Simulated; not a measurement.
# Na_i (void) (+1) in a 80-atom cell of In2O3 (R-3c)

Aim: the structure, spin and electronic states of Na_i (void) in In2O3 (R-3c) with charge +1. The model is a cell of 80 host atoms with 1 Na put in.

Program: an electronic-structure code. Level of theory: plane-wave PAW DFT, r2SCAN; relaxation and single points of a defect supercell at fixed charge in a uniform background. Results are calculated unless marked as measured.

## Step 1: Starting point

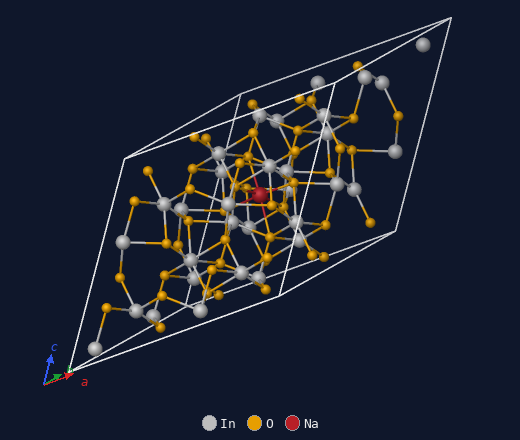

The cell as given, slightly off an axis (indium light grey, oxygen orange, sodium red). Bonds to atoms that aren't drawn are left out.

The cell holds 81 atoms: 32 In, 48 O and 1 Na. Cell: a = 11.607 Å, b = 11.607 Å, c = 11.607 Å, α = 56.7°, β = 56.7°, γ = 56.7°. It derives from In2O3 (space group R-3c). Nearest the centre at fractional (0.267, 0.221, 0.262): Na81 at 0.00 Å, O8 at 2.10 Å, O7 at 2.10 Å, In1 at 2.10 Å, In3 at 2.10 Å, O6 at 2.31 Å, O10 at 2.31 Å, O9 at 2.50 Å. The cell carries charge +1.

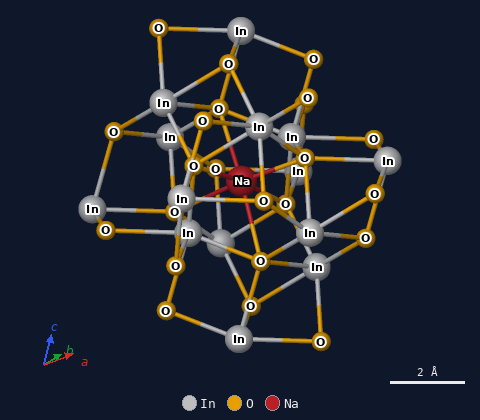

The atoms within 5 Å of the centre.

As a file:

```xyz
81
Lattice="5.5087 3.1804 9.7090 -5.5087 3.1804 9.7090 0.0000 -6.3609 9.7090" Properties=species:S:1:pos:R:3 pbc="T T T"
In    0.0000    0.0000    9.3634
In    0.0000    0.0000   12.4819
In    0.0000    0.0000    5.2001
In    0.0000    0.0000    2.0816
O    -1.9374   -0.1753    6.0681
O     0.8169    1.7655    6.0681
O     1.1205   -1.5902    6.0681
O     1.9374    0.1753    8.4954
O    -1.1205    1.5902    8.4954
O    -0.8169   -1.7655    8.4954
In    0.0000   -3.1804   14.2179
In    0.0000   -3.1804   17.3364
In    0.0000   -3.1804   10.0546
In    0.0000   -3.1804    6.9361
O    -1.9374   -3.3557   10.9226
O     0.8169   -1.4149   10.9226
O     1.1205   -4.7707   10.9226
O     1.9374   -3.0052   13.3499
O    -1.1205   -1.5902   13.3499
O    -0.8169   -4.9460   13.3499
In   -2.7543    1.5902   14.2179
In   -2.7543    1.5902   17.3364
In   -2.7543    1.5902   10.0546
In   -2.7543    1.5902    6.9361
O    -4.6918    1.4149   10.9226
O    -1.9374    3.3557   10.9226
O    -1.6338    0.0000   10.9226
O    -0.8169    1.7655   13.3499
O    -3.8749    3.1804   13.3499
O    -3.5713   -0.1753   13.3499
In   -2.7543   -1.5902   19.0724
In   -2.7543   -1.5902   22.1909
In   -2.7543   -1.5902   14.9091
In   -2.7543   -1.5902   11.7906
O    -4.6918   -1.7655   15.7771
O    -1.9374    0.1753   15.7771
O    -1.6338   -3.1804   15.7771
O    -0.8169   -1.4149   18.2044
O    -3.8749    0.0000   18.2044
O    -3.5713   -3.3557   18.2044
In    2.7543    1.5902   14.2179
In    2.7543    1.5902   17.3364
In    2.7543    1.5902   10.0546
In    2.7543    1.5902    6.9361
O     0.8169    1.4149   10.9226
O     3.5713    3.3557   10.9226
O     3.8749    0.0000   10.9226
O     4.6918    1.7655   13.3499
O     1.6338    3.1804   13.3499
O     1.9374   -0.1753   13.3499
In    2.7543   -1.5902   19.0724
In    2.7543   -1.5902   22.1909
In    2.7543   -1.5902   14.9091
In    2.7543   -1.5902   11.7906
O     0.8169   -1.7655   15.7771
O     3.5713    0.1753   15.7771
O     3.8749   -3.1804   15.7771
O     4.6918   -1.4149   18.2044
O     1.6338    0.0000   18.2044
O     1.9374   -3.3557   18.2044
In    0.0000    3.1804   19.0724
In    0.0000    3.1804   22.1909
In    0.0000    3.1804   14.9091
In    0.0000    3.1804   11.7906
O    -1.9374    3.0052   15.7771
O     0.8169    4.9460   15.7771
O     1.1205    1.5902   15.7771
O     1.9374    3.3557   18.2044
O    -1.1205    4.7707   18.2044
O    -0.8169    1.4149   18.2044
In    0.0000    0.0000   23.9269
In    0.0000    0.0000   27.0454
In    0.0000    0.0000   19.7636
In    0.0000    0.0000   16.6451
O    -1.9374   -0.1753   20.6316
O     0.8169    1.7655   20.6316
O     1.1205   -1.5902   20.6316
O     1.9374    0.1753   23.0589
O    -1.1205    1.5902   23.0589
O    -0.8169   -1.7655   23.0589
Na    0.2492   -0.1152    7.2817
```

The host's dielectric constants go in as inputs: (5.22, 5.22, 4.98) for the electrons alone, (12.14, 12.14, 15.15) with the ions, computed on the host (DFPT, PBEsol, on the r2SCAN cell), and a cell off the functional's own equilibrium shifts the ionic part.

The cell's shortest repeat is 11.0 Å.

## Step 2: Geometry, r2SCAN

Each atom starts 0.05 Å or so off its site in a random direction. Forces are taken at one point at (¼, ¼, ¼). The cell holds 1 electron fewer than the neutral one, with a uniform background that keeps it neutral on the whole.

The input, qp1.relax/input.yaml:

```yaml
crystal:
  lattice:
    - [2.75434774, 1.59022343, 4.85449674]
    - [-2.75434774, 1.59022343, 4.85449674]
    - [0.0, -3.1804468, 4.85449676]
  atoms:
    - { symbol: In, position: [0.64293421, 0.64293421, 0.64293421] }
    - { symbol: In, position: [0.85706579, 0.85706579, 0.85706579] }
    - { symbol: In, position: [0.35706579, 0.35706579, 0.35706579] }
    - { symbol: In, position: [0.14293421, 0.14293421, 0.14293421] }
    - { symbol: O, position: [0.04658888, 0.75, 0.45341112] }
    - { symbol: O, position: [0.75, 0.45341112, 0.04658888] }
    - { symbol: O, position: [0.45341112, 0.04658888, 0.75] }
    - { symbol: O, position: [0.95341112, 0.25, 0.54658888] }
    - { symbol: O, position: [0.54658888, 0.95341112, 0.25] }
    - { symbol: O, position: [0.25, 0.54658888, 0.95341112] }
  supercell: [2, 2, 2]
  defects:
    - { interstitial: { symbol: Na, position: [0.266581, 0.22134, 0.262079] } }
total_charge: 1
basis:
  ecutwfc: 500
  xc_grid: 2
hamiltonian:
  xc: r2scan
  pseudopotentials: { kind: paw, paw: { folder: soft_1 } }
kpoints:
  mp_grid: { grid: [1, 1, 1], shift: [0.25, 0.25, 0.25] }
scf:
  occupations: { method: fixed }
  max_iter: 80
output:
  forces: true
  charged_corrections:
    epsilon: [5.22, 5.22, 4.98]
    static_epsilon: [12.14, 12.14, 15.15]
relax:
  f_tol: 0.02
  max_steps: 80
  random_displacement: { amplitude: 0.05, seed: 6514 }
checkpoint:
  write: "../qp1.relax.run"
  compress: false
  write_wavefunctions: true
  write_every: 100000
```

The run is started by

```console
> dft run input.yaml --threads 4 --pin off --max-ram 15073MiB --backend cpu --events-out ev --progress --plain --runs-dir out
```

Numbers of over 12 decimals in the logs are rounded to 6 here.

Output:

```text
[... repeated set-up lines and file paths are left out, and long positions are rounded to six places ...]
Engine: dft, aarch64-unknown-linux-gnu
Pseudopotentials: kind: paw
Pseudopotential: In, paw, valence charge 13, recommended cutoff 500 eV (meta_gga), soft_1/In.paw
Pseudopotential: O, paw, valence charge 6, recommended cutoff 500 eV (meta_gga), soft_1/O.paw
Pseudopotential: Na, paw, valence charge 9, recommended cutoff 500 eV (meta_gga), soft_1/Na.paw
Functional definition: r2SCAN
  parameter k0 = 0.174
  parameter k1 = 0.065
  parameter a1 = 4.9479
  exchange = r2scan_x(k0 = k0, k1 = k1, a1 = a1)
  correlation = r2scan_c
Crystal: 81 atoms, lattice volume = 1020.616 Å³
Basis set: ecut = 500 eV, 25859 PW (Γ), exchange–correlation on 180×180×180 points (8 copies of the dense FFT grid, shifted against one another)
Bands: 437, of which v1, the nominal top of the filled ones, is band 356 counted from 1 (355 counted from 0)
Symmetry: 1 space group operations
k-points: 1
Non-local potential: In, projectors of the file, l = 0: 2, l = 1: 2, l = 2: 2, l = 3: 1
Non-local potential: O, projectors of the file, l = 0: 2, l = 1: 2, l = 2: 1
Non-local potential: Na, projectors of the file, l = 0: 3, l = 1: 2, l = 2: 1
PAW form: soft (Blöchl's): semilocal exchange-correlation on the pseudo side does not see the compensation charge
PAW frozen core: In, regenerated for the run's functional (the file was generated under x = pbe(κ = 0.804, μ = 0.219515), c = pbe(β = 0.066725))
PAW frozen core: O, regenerated for the run's functional (the file was generated under x = pbe(κ = 0.804, μ = 0.219515), c = pbe(β = 0.066725))
PAW frozen core: Na, regenerated for the run's functional (the file was generated under x = pbe(κ = 0.804, μ = 0.219515), c = pbe(β = 0.066725))
PAW one-centre angular grid: In, 590 points (default); XC on 160 Gauss nodes
PAW one-centre angular grid: O, 302 points (default); XC on 160 Gauss nodes
PAW one-centre angular grid: Na, 302 points (default); XC on 317 of its mesh's 2451 points in the sphere
Initial density: superposition of atomic densities (chi_scale 0.1, normalization cell, long waves kept (reshape's long-wave potential 0.29 eV rms))
Initial wavefunctions: pseudopotential atomic-orbital guess
Functional: x = r2scan, c = r2scan; τ floored in thin density (d = 2e-4 eV/Å³)
SCF iter   1: F=—  HF=-208396.491584 eV  |F-HF|=—  |Δ(HF+E_count)|=         —  Δρ=7.68e-2  dr2=4.70e1  dr2_τ=3.77e0  ethr=3.10e-3  ⟨swp⟩=5.0  Hψ=1262  notcnv=0  defer=79
preconditioner: auto → Resta (q_TF=auto, 2.569 Å⁻¹)  ε∞=4.0  [insulator: Δε(μ)=1.920 eV  Ē_g=18.017 eV  n_scr=294 (ndim 8)  ℏωp=31.0 eV  f_vac=0.000  ε∞_Penn≈4.0]
SCF iter   2: F=—  HF=-208389.640055 eV  |F-HF|=—  |Δ(HF+E_count)|=    6.85e0  Δρ=3.93e-2  dr2=1.16e1  dr2_τ=5.10e-1  ethr=3.10e-3  ⟨swp⟩=2.0  Hψ=837  notcnv=0  defer=75
SCF iter   3: F=—  HF=-208388.644694 eV  |F-HF|=—  |Δ(HF+E_count)|=   9.95e-1  Δρ=8.02e-3  dr2=8.06e-1  dr2_τ=7.08e-2  ethr=1.63e-3  ⟨swp⟩=3.0  Hψ=1199  notcnv=0  defer=79
SCF iter   4: F=—  HF=-208388.592424 eV  |F-HF|=—  |Δ(HF+E_count)|=   5.23e-2  Δρ=3.88e-3  dr2=1.05e-1  dr2_τ=1.51e-2  ethr=1.13e-4  ⟨swp⟩=2.0  Hψ=715  notcnv=0  defer=79
SCF iter   5: F=—  HF=-208388.594768 eV  |F-HF|=—  |Δ(HF+E_count)|=   2.34e-3  Δρ=1.11e-3  dr2=1.12e-2  dr2_τ=8.11e-4  ethr=1.47e-5  ⟨swp⟩=2.0  Hψ=715  notcnv=0  defer=79
SCF iter   6: F=—  HF=-208388.597283 eV  |F-HF|=—  |Δ(HF+E_count)|=   2.52e-3  Δρ=8.09e-4  dr2=5.49e-3  dr2_τ=6.18e-4  ethr=1.57e-6  ⟨swp⟩=2.0  Hψ=715  notcnv=0  defer=79
SCF iter   7: F=—  HF=-208388.597734 eV  |F-HF|=—  |Δ(HF+E_count)|=   4.50e-4  Δρ=1.16e-4  dr2=1.30e-4  dr2_τ=1.01e-5  ethr=7.72e-7  ⟨swp⟩=2.0  Hψ=791  notcnv=0  defer=79
SCF iter   8: F=—  HF=-208388.597796 eV  |F-HF|=—  |Δ(HF+E_count)|=   6.26e-5  Δρ=6.02e-5  dr2=3.22e-5  dr2_τ=3.04e-6  ethr=1.83e-8  ⟨swp⟩=2.0  Hψ=712  notcnv=0  defer=79
SCF iter   9: F=-208388.597792 eV  HF=-208388.597793 eV  |F-HF|=1.43e-6  |Δ(HF+E_count)|=   3.38e-6  Δρ=2.10e-5  dr2=4.18e-6  dr2_τ=3.87e-7  ethr=1.40e-9  ⟨swp⟩=4.0  Hψ=1297  notcnv=0
SCF 1 converged in 9 iterations: F = -208388.597792 eV  dr2 = 4.18e-6
  greatest PAW one-centre occupation: 1.003 electrons in one spin orbital (limit 2), on the Na atom at site 80 (counted from 0), in its partial waves of l = 1
relax step   1: F+E_penalty+E_count = -208388.59779161 eV  Δ(F+E_penalty+E_count) = +0.000e0 eV  max|allowed force component| = 7.404e0 eV/Å  Δτ_max = 0.0000 Å  (9 SCF iters, dr2 threshold 1.00e-5 eV, accepted)
[... the SCF cycles and remarks between the steps are left out from here to the last step ...]
relax step   2: F+E_penalty+E_count = -208391.47195115 eV  Δ(F+E_penalty+E_count) = -2.874e0 eV  max|allowed force component| = 2.204e0 eV/Å  Δτ_max = 0.1949 Å  (7 SCF iters, dr2 threshold 1.00e-4 eV, accepted)
relax step   3: F+E_penalty+E_count = -208392.24711606 eV  Δ(F+E_penalty+E_count) = -7.752e-1 eV  max|allowed force component| = 5.563e-1 eV/Å  Δτ_max = 0.1431 Å  (6 SCF iters, dr2 threshold 1.00e-4 eV, accepted)
relax step   4: F+E_penalty+E_count = -208392.34120237 eV  Δ(F+E_penalty+E_count) = -9.409e-2 eV  max|allowed force component| = 4.683e-1 eV/Å  Δτ_max = 0.1344 Å  (7 SCF iters, dr2 threshold 1.97e-5 eV, accepted)
relax step   5: F+E_penalty+E_count = -208392.40747905 eV  Δ(F+E_penalty+E_count) = -6.628e-2 eV  max|allowed force component| = 1.632e-2 eV/Å  Δτ_max = 0.0505 Å  (6 SCF iters, dr2 threshold 1.40e-5 eV, accepted)
iter 1 solved again at ethr=1.45e-9 eV; its pass at ethr=3.10e-3 eV (dr2=1.03e-5 eV) is discarded
SCF iter   1: F=—  HF=-208392.407483 eV  |F-HF|=—  |Δ(HF+E_count)|=         —  Δρ=3.55e-5  dr2=1.03e-5  dr2_τ=1.15e-6  ethr=1.45e-9  ⟨swp⟩=1.0  Hψ=1098  notcnv=0  defer=72
SCF iter   2: F=—  HF=-208392.407483 eV  |F-HF|=—  |Δ(HF+E_count)|=   2.64e-7  Δρ=1.23e-5  dr2=1.66e-6  dr2_τ=2.50e-7  ethr=1.45e-9  ⟨swp⟩=2.0  Hψ=713  notcnv=0  defer=72
SCF iter   3: F=—  HF=-208392.407484 eV  |F-HF|=—  |Δ(HF+E_count)|=   3.85e-7  Δρ=7.38e-6  dr2=6.50e-7  dr2_τ=2.22e-8  ethr=2.33e-10  ⟨swp⟩=2.0  Hψ=447  notcnv=0  defer=72
SCF iter   4: F=-208392.407484 eV  HF=-208392.407484 eV  |F-HF|=1.68e-8  |Δ(HF+E_count)|=   2.17e-7  Δρ=1.99e-6  dr2=3.95e-8  dr2_τ=4.03e-9  ethr=1.40e-11  ⟨swp⟩=2.0  Hψ=1507  notcnv=0
SCF 6 converged in 4 iterations: F = -208392.407484 eV  dr2 = 3.95e-8
relax step   6: F+E_penalty+E_count = -208392.40748379 eV  Δ(F+E_penalty+E_count) = -4.744e-6 eV  max|allowed force component| = 1.624e-2 eV/Å  Δτ_max = 0.0000 Å  (4 SCF iters, accepted)
NSCF: frozen V_eff on 1 k-points
the band table was solved once a step of the walk had ended and its energy, with any forces and stress, was formed, with the checks that follow a solve (1689 applications of the Hamiltonian). They found nothing against the state; [...]
iter 1 solved again at ethr=5.46e-12 eV; its pass at ethr=3.10e-3 eV (dr2=3.89e-8 eV) is discarded
SCF iter   1: F=—  HF=-208392.407484 eV  |F-HF|=—  |Δ(HF+E_count)|=         —  Δρ=1.99e-6  dr2=3.95e-8  dr2_τ=4.03e-9  ethr=5.46e-12  ⟨swp⟩=1.0  Hψ=1214  notcnv=0
SCF iter   2: F=-208392.407484 eV  HF=-208392.407484 eV  |F-HF|=5.82e-10  |Δ(HF+E_count)|=  8.73e-10  Δρ=7.41e-7  dr2=8.28e-9  dr2_τ=8.18e-10  ethr=5.46e-12  ⟨swp⟩=3.0  Hψ=941  notcnv=0
SCF 7 converged in 2 iterations: F = -208392.407484 eV  dr2 = 8.28e-9
NSCF: frozen V_eff on 1 k-points
the band table was solved once a step of the walk had ended and its energy, with any forces and stress, was formed, with the checks that follow a solve (1212 applications of the Hamiltonian). They found nothing against the state; [...]
SCF converged after 2 iterations
Free energy (F): -208392.407484 eV
Harris-Foulkes:  -208392.407484 eV  (|F-HF|=5.82e-10)
Internal energy: -208392.407484 eV  (E = F + TS)
E sigma→0 (E₀):  -208392.407484 eV
Fermi energy:    8.589472 eV
--- Per-component energies (eV) ---
  E_band       = -292.665998
  E_kinetic    = 15317.661845
  E_local      = -46017.692894  (includes V_loc(G=0)·N_el)
  E_nonlocal   = 13340.193945
  E_hartree    = 18070.730611
  E_xc         = -7592.440067
  E_vxc        = -7891.572128  (∫ρ·V_xc dr)
  E_paw        = -143916.303261  (= ΣΔE_a)
  E_vpaw       = -11692.001344  (= ΣTr[D̂ρ^β])
  E_aug_tail   = 0.009008  (compensation charges beyond the density's cutoff)
  E_vtau       = 509.273422  (kinetic-family band-sum trace: ∫τ·v_τ [+ j·A + Jᵃ·Aᵃ] dr)
  E_ewald      = -57623.904815
  E_core_change = 29.338145  (= ΣΔE_core)
  E_smearing   = -0.000000  (= −TS)
  E_closure    = 0.000000  (closes the sum)
  E_deformation_potential = 17.906309  (in the stress; not in F)
  Σ components = -208392.407484   (vs F -208392.407484, Δ=0.00e0)
--- Forces (eV/Å), atoms counted from 1 ---
  atom   1  In     0.00358290    -0.00327552    -0.01624215
  atom   2  In    -0.00103645    -0.00039290    -0.00798705
  atom   3  In     0.00408624    -0.00071184     0.01517532
  [... 1 atom left out ...]
  atom   5  O      0.01223881     0.00127038     0.00503530
  atom   6  O     -0.00453482    -0.01291133     0.00235024
  atom   7  O     -0.00807389     0.00878871     0.00271646
  atom   8  O     -0.01479434    -0.00286857    -0.00470284
  atom   9  O      0.00734038    -0.00880199    -0.00648642
  atom  10  O      0.00533927     0.01342908    -0.00495455
  [... 11 atoms left out ...]
  atom  22  In    -0.00745424     0.00363306     0.00226933
  [... 58 atoms left out ...]
  atom  81  Na    -0.00518395     0.00229389     0.00125955
  max |Σ_I F_I| component: 3.75e-4 eV/Å
--- Charged-cell corrections in eV (Makov–Payne, q = +1.000 e, ε = [12.140, 12.140, 15.150]) ---
  F (periodic)     = -208392.407484  (uncorrected; the corrections below are reported, never added to it)
  E_corr1          = +0.158000  (monopole, q²α_M/2ε̄L, of the cell on which ε is isotropic)
  F Makov-Payne    = -208392.249484  (F + E_corr1; no measured alignment; for a localised charge, not one spread in a band: unchecked)
  no potential alignment in this run, which stands beside a crystal: run the host's input off dft write-host-input, and read the two finished runs by dft place-levels (neither reads a slab, a wire or a sheet, whose cell leaves a vacuum)
--- Band table (eV) ---
  k-point 0: bands = ["-42.7549", "-13.5106", "-13.2003", "-13.2002", [... 429 left out ...] "20.0345", "20.0349", "20.0543", "20.1096"]
--- Relaxed structure (6 steps of the walk, 6 accepted, 0 SCFs on fresh bases) ---
  F+E_penalty+E_count = -208392.40748379 eV   max|allowed force component| = 1.624e-2 eV/Å
  atoms:
    - { symbol: In, position: [0.335089, 0.334017, 0.334225] }
    - { symbol: In, position: [0.436393, 0.435305, 0.435528] }
    - { symbol: In, position: [0.166484, 0.165461, 0.165704] }
    [... 1 atom left out ...]
    - { symbol: O, position: [0.031038, 0.366894, 0.222010] }
    - { symbol: O, position: [0.368053, 0.221726, 0.030171] }
    - { symbol: O, position: [0.222877, 0.029883, 0.367170] }
    - { symbol: O, position: [0.470697, 0.132426, 0.277949] }
    - { symbol: O, position: [0.278832, 0.469457, 0.132763] }
    - { symbol: O, position: [0.133607, 0.277638, 0.469755] }
    [... 11 atoms left out ...]
    - { symbol: In, position: [0.432279, 0.928138, 0.427322] }
    [... 58 atoms left out ...]
    - { symbol: Na, position: [0.250973, 0.249502, 0.250015] }
```

Elapsed: 4.6 min, on 4 threads of Arm Neoverse V1, shared host; peak memory 3.8 GiB; 18 min of CPU time.

The steps of the relaxation:

| step | energy less that of the first step (eV) | largest force component (eV/Å) |
| --- | --- | --- |
| 1 | 0.0000 | 7.4043 |
| 2 | -2.8742 | 2.2041 |
| 3 | -3.6493 | 0.5563 |
| 4 | -3.7434 | 0.4683 |
| 5 | -3.8097 | 0.0163 |
| 6 | -3.8097 | 0.0162 |

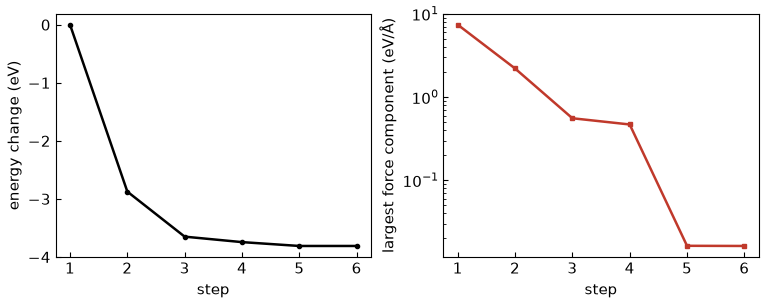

Energy and largest force along the relaxation.

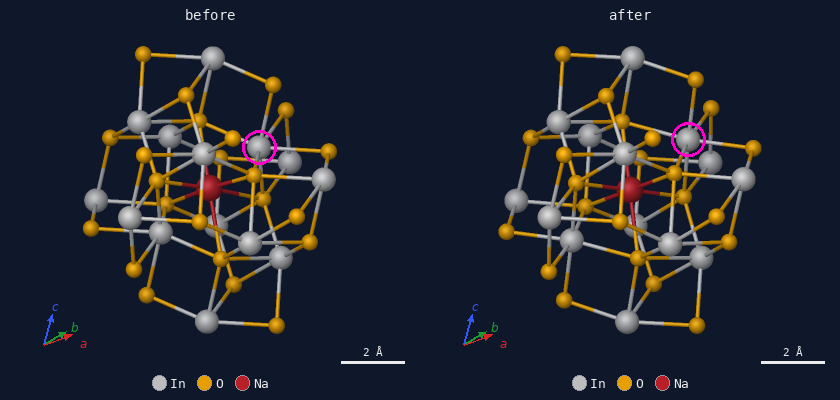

Before and after: the atoms that start within 5 Å of the centre. In1, which moves most, is ringed if it is among them.

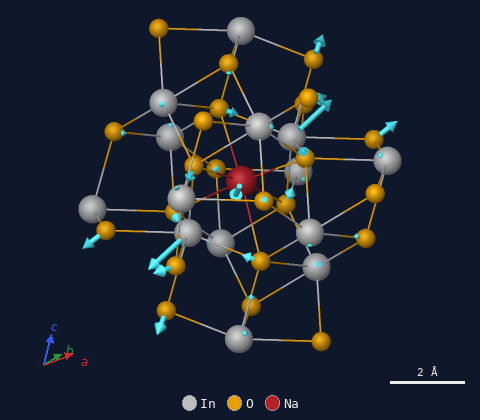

Displacements in the relaxation from the typed sites near the centre, exaggerated, the mean shift taken out; the longest in the cell stands for 0.37 Å.

The atoms that moved most (Å, from the sites as typed, ahead of the random displacement, the mean shift of all atoms taken out):

| atom | dx | dy | dz | length |
| --- | --- | --- | --- | --- |
| In1 | 0.002 | -0.001 | 0.373 | 0.373 |
| In3 | 0.002 | -0.002 | -0.373 | 0.373 |
| Na81 | -0.245 | 0.113 | 0.000 | 0.270 |
| In2 | 0.003 | -0.001 | 0.205 | 0.205 |
| In4 | 0.003 | -0.001 | -0.205 | 0.205 |
| O45 | 0.076 | -0.007 | 0.158 | 0.175 |
| O29 | 0.034 | -0.067 | -0.158 | 0.175 |
| O20 | 0.044 | 0.058 | -0.158 | 0.174 |

The largest force component ends at 0.0162 eV/Å, within the tolerance of 0.02 eV/Å. The energy fell by 3.81 eV, counted from the randomly displaced start.

Neighbours of Na81 at the end:

| atom | distance (Å) |
| --- | --- |
| O7 | 2.252 |
| O8 | 2.252 |
| O6 | 2.252 |
| O10 | 2.253 |
| O9 | 2.254 |
| O5 | 2.254 |
| In1 | 2.455 |
| In3 | 2.455 |

(Part 1 of 2 ends here.)

[Logs are printed without paths, hosts, clocks, repeated set-up lines and the standing remarks that a program may print on its own settings, such as how far it seeks lower states.]

[Hosts, paths, dates, database ids (printed as entryN), source tags and the programs' standing remarks are cut or masked in the printed files.]

[A defect's name tells the site on which it was built; relaxed atoms can leave that site.]

[For some hosts the program warned that the k-mesh of the response run may be too coarse for force constants and the static dielectric constant; such warnings are not shown here.]
